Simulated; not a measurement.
# Cs₃Bi₂Br₉: geometry relaxation (part 1 of 2)

Cs₃Bi₂Br₉ (P-3m1, 14 atoms in the cell), computed with DFT PBEsol, scalar-relativistic, plane waves, PAW, no spin polarisation.

The structure derives from an entry of the Crystallography Open Database. Figures and captions count atoms from 1; the log counts them from 0 in places.

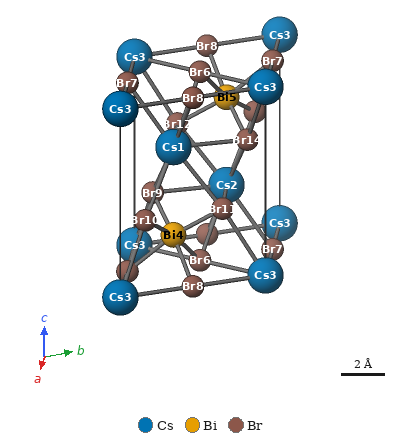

The structure as given in the input (ball-and-stick view of the cell of the calculation, seen at an oblique angle; atoms are numbered from 1 in the order of the input). An atom can appear more than once, as a periodic image.

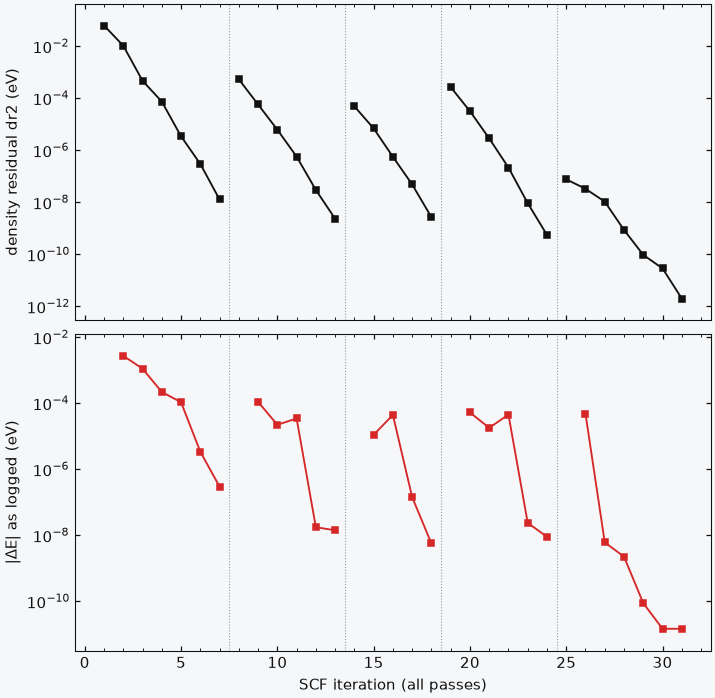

Convergence of the self-consistent field: density residual dr2 and size of the energy change against the SCF iteration. The dotted lines part the SCF passes of the relaxation: geometry steps, rejected trials and re-solves on a re-selected basis. The 5 passes take 5 to 7 iterations each, 31 in all.

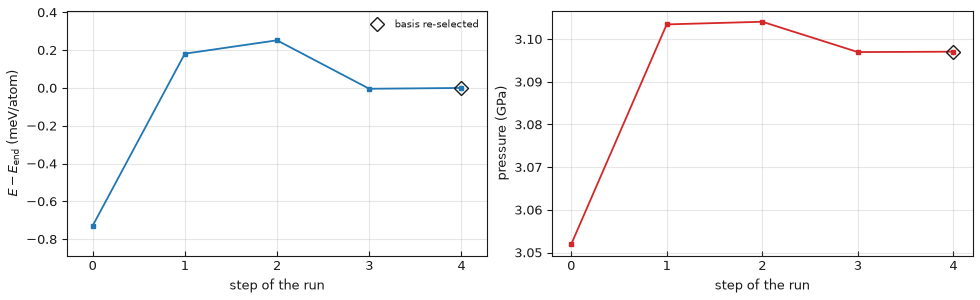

Progress of the relaxation, step by step (the first geometry is step 0 here and step 1 in the log). The largest moves relative to the cell, 0.012 Å, are those of Cs1 and Cs2. Largest moves by element: Cs 0.012 Å, Br 0.004 Å, Bi 0.004 Å. Cell: a = b 7.515 → 7.508 Å (−0.1 %), c 9.374 → 9.379 Å (+0.1 %). Volume −0.1 %. Among the contacts that change: Cs1–Br6 3.807 → 3.818 Å, Cs1–Br10 3.781 → 3.775 Å. The space group stays P-3m1 (No. 164). Over 3 geometry steps the energy rises by 0.7 meV per atom. With the target pressure of 3.1 GPa, the enthalpy E + pV changes by next to nothing (0.0 meV per atom). The largest force component goes from 0.018 to 0.0013 eV/Å. The pressure goes from 3.05 to 3.10 GPa. A last SCF at the same geometry on a re-selected plane-wave basis shifts the energy by +0.0 meV per atom. (Atoms are counted from 1 in the order of the input.)

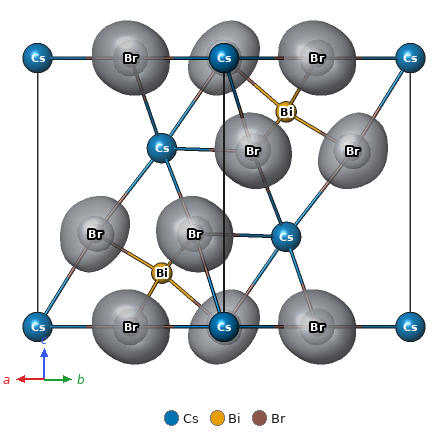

Isosurface of the ELF at 0.7 (grey), seen along [110]. Only the valence region is drawn (cores and ρ < 0.01 e/Å³ removed). Sticks mark near contacts. The outline is the cell set on symmetry axes. Profiles from the grid: Bi–Br (2.70 Å): the ELF peaks at about 0.80 in the valence shell of Br, 0.8 Å from its nucleus, and drops to about 0.30 between the two atoms. In a PAW calculation such maps are meaningful between the atoms, not at the nuclei.

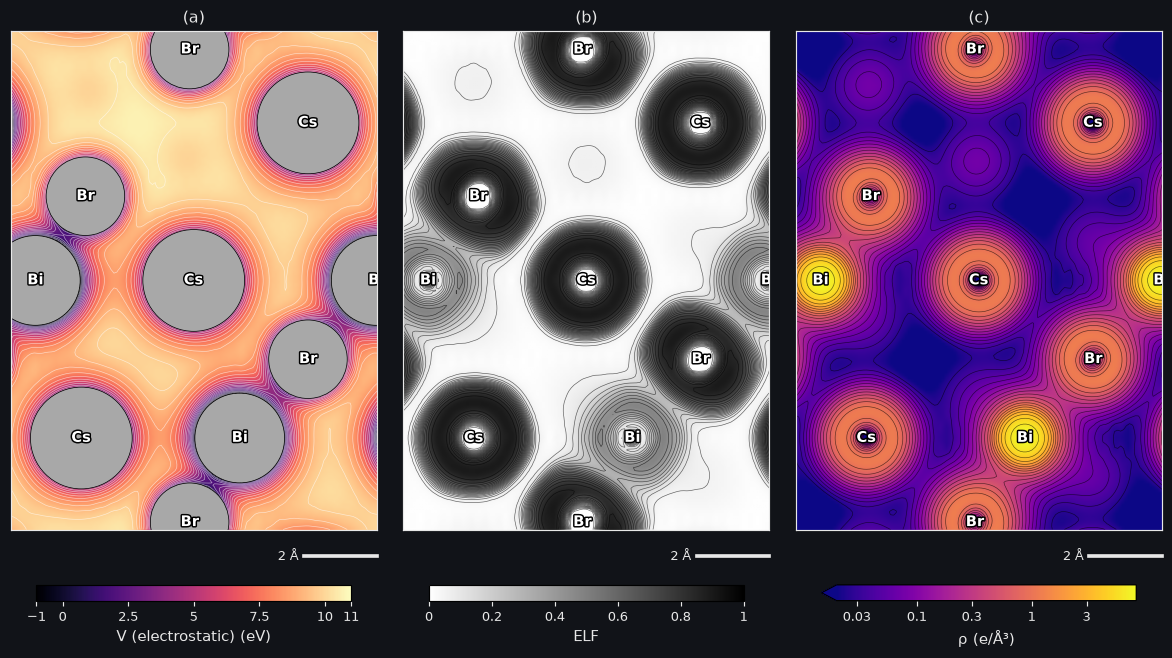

(a) electrostatic potential energy of an electron; (b) ELF; (c) valence electron density on the (110) plane of the conventional cell. Grey discs, where drawn, cover atomic cores. Atoms in the plane: Cs, Bi and Br. Bi–Br (2.70 Å): ρ at the midpoint is about 0.41 e/Å³; the ELF peaks at about 0.80 in the valence shell of Br, 0.8 Å from its nucleus, and drops to about 0.30 between the two atoms. Cs–Br (3.77 Å): ρ at the midpoint is about 0.05 e/Å³; the ELF is about 0.05 at the midpoint, as expected for two separate closed shells. Bi–Br (2.87 Å): the density is about 0.29 e/Å³ at the midpoint; the ELF peaks at about 0.85 in the valence shell of Br, 0.9 Å from its nucleus, and drops to about 0.25 between the two atoms. Cs–Br (3.82 Å): the density is about 0.05 e/Å³ at the midpoint; the ELF is about 0.05 at the midpoint (ionic bonding with no shared pair). Away from the nuclei the density in this plane falls to 0.009 e/Å³ at its lowest. The strong features right at Cs and Bi lie inside the PAW spheres (semicore, d or f shells) and say nothing about bonding. Outside the cores the potential energy rises away from the atoms and is highest about 2.5 Å from the nearest atoms; outside the discs it spans about 11 eV, and its zero is arbitrary.

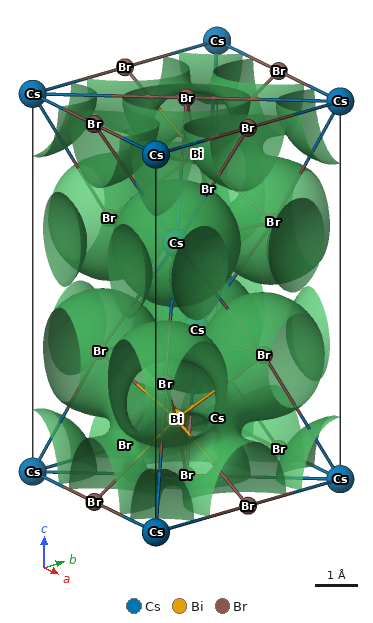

Isosurface of the valence pseudo-density at 0.1 e/Å³ (green), seen slightly off an axis. Sticks mark near contacts. The outline is the cell set on symmetry axes. At this value the density is joined into sheets; it holds about 90 % of the electrons treated as valence (semicore included). It is pinched off along the Cs–Br (3.75 Å) and Cs–Br (3.82 Å) contacts. On the grid the lowest density along these lines, outside the cores, is 0.41 e/Å³ (Bi–Br, 2.70 Å), 0.06 e/Å³ (Cs–Br, 3.75 Å), 0.29 e/Å³ (Bi–Br, 2.87 Å) and 0.05 e/Å³ (Cs–Br, 3.82 Å).

These pictures come from the run below.

### Input
```yaml
crystal:
  lattice:
    - [7.5148594841, 0.0, 0.0]
    - [-3.757429742, 6.5080592191, 0.0]
    - [0.0, 0.0, 9.3735719734]
  atoms:
    - { symbol: Cs, position: [0.6666666667, 0.3333333333, 0.6661857502] }
    - { symbol: Cs, position: [0.3333333333, 0.6666666667, 0.3338142498] }
    - { symbol: Cs, position: [0.0, 0.0, 0.0] }
    - { symbol: Bi, position: [0.6666666667, 0.3333333333, 0.2005898632] }
    - { symbol: Bi, position: [0.3333333333, 0.6666666667, 0.7994101368] }
    - { symbol: Br, position: [0.5, 0.5, 0.0] }
    - { symbol: Br, position: [0.5, 0.0, 0.0] }
    - { symbol: Br, position: [0.0, 0.5, 0.0] }
    - { symbol: Br, position: [0.3105908132, 0.1552954066, 0.3475184986] }
    - { symbol: Br, position: [0.8447045934, 0.1552954066, 0.3475184986] }
    - { symbol: Br, position: [0.8447045934, 0.6894091868, 0.3475184986] }
    - { symbol: Br, position: [0.1552954066, 0.3105908132, 0.6524815014] }
    - { symbol: Br, position: [0.1552954066, 0.8447045934, 0.6524815014] }
    - { symbol: Br, position: [0.6894091868, 0.8447045934, 0.6524815014] }
basis:
  ecutwfc: 420
kpoints:
  mp_grid: { grid: [6, 6, 4] }
hamiltonian:
  xc: pbesol
scf:
  occupations: { method: fixed }
output:
  forces: true
  stress: true
  eigenvalues: true
  write_density: true
  write_potential: true
  elf: true
  volumetric_format: npy
relax:
  adjacent_minimum: "off"
  f_tol: 0.002
  max_steps: 60
  cell: { stress_tol: 0.02, p_target: 3.1 }
```

Command:
```bash
dft run input.yaml --threads 8 --pin off --max-ram 22528MiB --backend cpu --events-out ev --progress --plain --runs-dir out
```

### Log
```
Engine: dft, x86_64-unknown-linux-gnu
Pseudopotentials: kind: paw
Pseudopotential: Cs, paw, valence charge 9, recommended cutoff 420 eV (normal), Cs.paw
Pseudopotential: Bi, paw, valence charge 15, recommended cutoff 420 eV (normal), Bi.paw
Pseudopotential: Br, paw, valence charge 7, recommended cutoff 420 eV (normal), Br.paw
Functional definition: PBEsol
  exchange = pbesol_x
  correlation = pbesol_c
Crystal: 14 atoms, lattice volume = 458.435 Å³
Basis set: ecut = 420 eV, 8947 PW (Γ), exchange–correlation on 108×108×128 points (8 copies of the dense FFT grid, shifted against one another)
Bands: 74, of which v1, the nominal top of the filled ones, is band 60 counted from 1 (59 counted from 0)
Symmetry: 12 space group operations
Space group: P-3m1 (ITA 164), of the structure as read, at distance tolerance 7.7e-5 Å
k-points: 24 of 144
Non-local potential: Cs, projectors of the file, l = 0: 3, l = 1: 2, l = 2: 2, l = 3: 2
Non-local potential: Bi, projectors of the file, l = 0: 2, l = 1: 2, l = 2: 2, l = 3: 2
Non-local potential: Br, projectors of the file, l = 0: 2, l = 1: 2, l = 2: 2
PAW form: soft (Blöchl's): semilocal exchange-correlation on the pseudo side does not see the compensation charge
PAW frozen core: Cs, regenerated for the run's functional, and the local potential with it (the file was generated under x = pbe(κ = 0.804, μ = 0.2195149727645171), c = pbe(β = 0.06672455060314922))
PAW frozen core: Bi, regenerated for the run's functional, and the local potential with it (the file was generated under x = pbe(κ = 0.804, μ = 0.2195149727645171), c = pbe(β = 0.06672455060314922))
PAW frozen core: Br, regenerated for the run's functional, and the local potential with it (the file was generated under x = pbe(κ = 0.804, μ = 0.2195149727645171), c = pbe(β = 0.06672455060314922))
PAW one-centre angular grid: Cs, 194 points (default); XC on 64 Gauss nodes
PAW one-centre angular grid: Bi, 590 points (default); XC on 64 Gauss nodes
PAW one-centre angular grid: Br, 110 points (default); XC on 64 Gauss nodes
Initial density: superposition of atomic densities (neutral atoms: chi_scale 0, normalization atom), corrected by the library's trained network
Initial wavefunctions: pseudopotential atomic-orbital guess
Functional: x = pbesol(κ = 0.804, μ = 0.12345679012345678), c = pbesol(β = 0.046)
SCF iter   1: F=—  HF=-65886.528274 eV  |F-HF|=—  |Δ(HF+E_count)|=         —  Δρ=2.70e-3  dr2=6.14e-2  ethr=1.77e-3  ⟨swp⟩=5.0  Hψ=6589  notcnv=0  defer=266
preconditioner: auto → Resta (q_TF=auto, 2.182 Å⁻¹)  ε∞=3.4  [insulator: Δε(μ)=1.985 eV  Ē_g=10.746 eV  n_scr=84 (ndim 8)  ℏωp=16.8 eV  f_vac=0.013  ε∞_Penn≈3.4]
SCF iter   2: F=—  HF=-65886.525546 eV  |F-HF|=—  |Δ(HF+E_count)|=   2.73e-3  Δρ=1.25e-3  dr2=1.03e-2  ethr=5.12e-5  ⟨swp⟩=3.0  Hψ=3064  notcnv=0  defer=283
SCF iter   3: F=—  HF=-65886.524433 eV  |F-HF|=—  |Δ(HF+E_count)|=   1.11e-3  Δρ=3.43e-4  dr2=4.64e-4  ethr=8.61e-6  ⟨swp⟩=2.8  Hψ=2868  notcnv=0  defer=284
SCF iter   4: F=—  HF=-65886.524652 eV  |F-HF|=—  |Δ(HF+E_count)|=   2.19e-4  Δρ=1.09e-4  dr2=7.35e-5  ethr=3.87e-7  ⟨swp⟩=2.8  Hψ=3456  notcnv=0  defer=283
SCF iter   5: F=—  HF=-65886.524759 eV  |F-HF|=—  |Δ(HF+E_count)|=   1.07e-4  Δρ=2.06e-5  dr2=3.41e-6  ethr=6.12e-8  ⟨swp⟩=2.0  Hψ=2565  notcnv=0  defer=270
SCF iter   6: F=—  HF=-65886.524763 eV  |F-HF|=—  |Δ(HF+E_count)|=   3.39e-6  Δρ=6.45e-6  dr2=2.95e-7  ethr=2.85e-9  ⟨swp⟩=2.0  Hψ=3052  notcnv=0  defer=270
SCF iter   7: F=-65886.524763 eV  HF=-65886.524763 eV  |F-HF|=1.05e-8  |Δ(HF+E_count)|=   2.96e-7  Δρ=1.37e-6  dr2=1.27e-8  ethr=8.33e-11  ⟨swp⟩=26.3  Hψ=20437  notcnv=0
SCF 1 converged in 7 iterations: F = -65886.524763 eV  dr2 = 1.27e-8
  greatest PAW one-centre occupation: 0.990 electrons in one spin orbital (limit 2), on the Bi atom at site 4 (counted from 0), in its partial waves of l = 2
relax step   1: F+E_penalty+E_count = -65886.52476285 eV  Δ(F+E_penalty+E_count) = +0.000e0 eV  max|allowed force component| = 1.818e-2 eV/Å  Δτ_max = 0.0000 Å  P = +3.052 GPa  Ω = 458.435 Å³  (7 SCF iters, dr2 threshold 1.00e-7 eV, accepted)
Crystal: 14 atoms, lattice volume = 457.757 Å³
Initial density: handed on by an earlier stage of this run
Initial wavefunctions: those handed on with the density
iter 1 solved again at ethr=4.08e-7 eV; its pass at ethr=3.10e-3 eV (dr2=4.90e-4 eV) is discarded
SCF iter   1: F=—  HF=-65886.512108 eV  |F-HF|=—  |Δ(HF+E_count)|=         —  Δρ=1.61e-4  dr2=5.26e-4  ethr=4.08e-7  ⟨swp⟩=2.0  Hψ=6509  notcnv=0  defer=283
preconditioner: auto → Resta (q_TF=auto, 2.183 Å⁻¹)  ε∞=3.5  [insulator: Δε(μ)=2.034 eV  Ē_g=10.626 eV  n_scr=84 (ndim 8)  ℏωp=16.8 eV  f_vac=0.010  ε∞_Penn≈3.5]
SCF iter   2: F=—  HF=-65886.511998 eV  |F-HF|=—  |Δ(HF+E_count)|=   1.10e-4  Δρ=6.75e-5  dr2=5.68e-5  ethr=4.08e-7  ⟨swp⟩=2.0  Hψ=2443  notcnv=0  defer=209
SCF iter   3: F=—  HF=-65886.511976 eV  |F-HF|=—  |Δ(HF+E_count)|=   2.21e-5  Δρ=2.38e-5  dr2=6.11e-6  ethr=4.74e-8  ⟨swp⟩=2.0  Hψ=2463  notcnv=0  defer=177
SCF iter   4: F=—  HF=-65886.512010 eV  |F-HF|=—  |Δ(HF+E_count)|=   3.45e-5  Δρ=7.35e-6  dr2=5.64e-7  ethr=5.09e-9  ⟨swp⟩=2.0  Hψ=2435  notcnv=0  defer=177
SCF iter   5: F=—  HF=-65886.512010 eV  |F-HF|=—  |Δ(HF+E_count)|=   1.74e-8  Δρ=2.14e-6  dr2=2.95e-8  ethr=4.70e-10  ⟨swp⟩=2.0  Hψ=2699  notcnv=0  defer=177
SCF iter   6: F=-65886.512010 eV  HF=-65886.512010 eV  |F-HF|=1.16e-10  |Δ(HF+E_count)|=   1.41e-8  Δρ=5.39e-7  dr2=2.31e-9  ethr=1.72e-11  ⟨swp⟩=18.5  Hψ=17147  notcnv=0
SCF 2 converged in 6 iterations: F = -65886.512010 eV  dr2 = 2.31e-9
relax step   2: F+E_penalty+E_count = -65886.51201005 eV  Δ(F+E_penalty+E_count) = +1.275e-2 eV  max|allowed force component| = 7.031e-3 eV/Å  Δτ_max = 0.0048 Å  P = +3.103 GPa  Ω = 457.757 Å³  energy of the carried Pulay correction = +6.664e-5 eV  (6 SCF iters, dr2 threshold 2.07e-8 eV, accepted)
Crystal: 14 atoms, lattice volume = 457.703 Å³
iter 1 solved again at ethr=3.50e-8 eV; its pass at ethr=3.10e-3 eV (dr2=4.20e-5 eV) is discarded
SCF iter   1: F=—  HF=-65886.510986 eV  |F-HF|=—  |Δ(HF+E_count)|=         —  Δρ=4.99e-5  dr2=4.83e-5  ethr=3.50e-8  ⟨swp⟩=2.4  Hψ=6357  notcnv=0  defer=177
preconditioner: auto → Resta (q_TF=auto, 2.183 Å⁻¹)  ε∞=3.5  [insulator: Δε(μ)=2.033 eV  Ē_g=10.626 eV  n_scr=84 (ndim 8)  ℏωp=16.8 eV  f_vac=0.010  ε∞_Penn≈3.5]
SCF iter   2: F=—  HF=-65886.510975 eV  |F-HF|=—  |Δ(HF+E_count)|=   1.10e-5  Δρ=2.14e-5  dr2=6.83e-6  ethr=3.50e-8  ⟨swp⟩=2.0  Hψ=2445  notcnv=0  defer=177
SCF iter   3: F=—  HF=-65886.511019 eV  |F-HF|=—  |Δ(HF+E_count)|=   4.40e-5  Δρ=6.27e-6  dr2=5.56e-7  ethr=5.69e-9  ⟨swp⟩=2.2  Hψ=2380  notcnv=0  defer=177
SCF iter   4: F=—  HF=-65886.511019 eV  |F-HF|=—  |Δ(HF+E_count)|=   1.42e-7  Δρ=2.21e-6  dr2=4.80e-8  ethr=4.63e-10  ⟨swp⟩=2.1  Hψ=2486  notcnv=0  defer=177
SCF iter   5: F=-65886.511019 eV  HF=-65886.511019 eV  |F-HF|=1.92e-9  |Δ(HF+E_count)|=   5.60e-9  Δρ=6.79e-7  dr2=2.66e-9  ethr=2.57e-12  ⟨swp⟩=15.0  Hψ=16798  notcnv=0
SCF 3 converged in 5 iterations: F = -65886.511019 eV  dr2 = 2.66e-9
relax step   3: F+E_penalty+E_count = -65886.51101926 eV  Δ(F+E_penalty+E_count) = +9.908e-4 eV  max|allowed force component| = 4.142e-3 eV/Å  Δτ_max = 0.0025 Å  P = +3.104 GPa  Ω = 457.703 Å³  energy of the carried Pulay correction = +7.188e-5 eV  (5 SCF iters, dr2 threshold 3.09e-9 eV, accepted)
Crystal: 14 atoms, lattice volume = 457.889 Å³
iter 1 solved again at ethr=1.97e-7 eV; its pass at ethr=3.10e-3 eV (dr2=2.36e-4 eV) is discarded
SCF iter   1: F=—  HF=-65886.514632 eV  |F-HF|=—  |Δ(HF+E_count)|=         —  Δρ=1.07e-4  dr2=2.65e-4  ethr=1.97e-7  ⟨swp⟩=2.1  Hψ=6142  notcnv=0  defer=216
preconditioner: auto → Resta (q_TF=auto, 2.183 Å⁻¹)  ε∞=3.5  [insulator: Δε(μ)=2.036 eV  Ē_g=10.627 eV  n_scr=84 (ndim 8)  ℏωp=16.8 eV  f_vac=0.010  ε∞_Penn≈3.5]
SCF iter   2: F=—  HF=-65886.514580 eV  |F-HF|=—  |Δ(HF+E_count)|=   5.23e-5  Δρ=4.75e-5  dr2=3.14e-5  ethr=1.97e-7  ⟨swp⟩=2.0  Hψ=2442  notcnv=0  defer=177
SCF iter   3: F=—  HF=-65886.514562 eV  |F-HF|=—  |Δ(HF+E_count)|=   1.79e-5  Δρ=1.47e-5  dr2=2.83e-6  ethr=2.62e-8  ⟨swp⟩=2.2  Hψ=2371  notcnv=0  defer=177
SCF iter   4: F=—  HF=-65886.514607 eV  |F-HF|=—  |Δ(HF+E_count)|=   4.51e-5  Δρ=5.02e-6  dr2=2.14e-7  ethr=2.36e-9  ⟨swp⟩=2.2  Hψ=2445  notcnv=0  defer=177
SCF iter   5: F=—  HF=-65886.514607 eV  |F-HF|=—  |Δ(HF+E_count)|=   2.36e-8  Δρ=1.21e-6  dr2=9.15e-9  ethr=1.79e-10  ⟨swp⟩=2.0  Hψ=2663  notcnv=0  defer=177
SCF iter   6: F=-65886.514607 eV  HF=-65886.514607 eV  |F-HF|=1.75e-10  |Δ(HF+E_count)|=   8.95e-9  Δρ=2.88e-7  dr2=5.54e-10  ethr=1.00e-12  ⟨swp⟩=17.5  Hψ=16246  notcnv=0
SCF 4 converged in 6 iterations: F = -65886.514607 eV  dr2 = 5.54e-10
relax step   4: F+E_penalty+E_count = -65886.51460723 eV  Δ(F+E_penalty+E_count) = -3.588e-3 eV  max|allowed force component| = 1.295e-3 eV/Å  Δτ_max = 0.0050 Å  P = +3.097 GPa  Ω = 457.889 Å³  energy of the carried Pulay correction = +5.364e-5 eV  (6 SCF iters, dr2 threshold 1.07e-9 eV, accepted)
Initial wavefunctions: pseudopotential atomic-orbital guess (no wavefunctions were taken with the density)
iter 1 solved again at ethr=1.03e-6 eV; its pass at ethr=3.10e-3 eV (dr2=1.23e-3 eV) is discarded
```

Run time: the PBEsol cell relaxation behind this (14 atoms in its input) took 1.9 min of wall time on 8 threads of AMD EPYC (Zen 3), with a peak memory of 2.2 GiB. The host was shared, and the program was a development build.
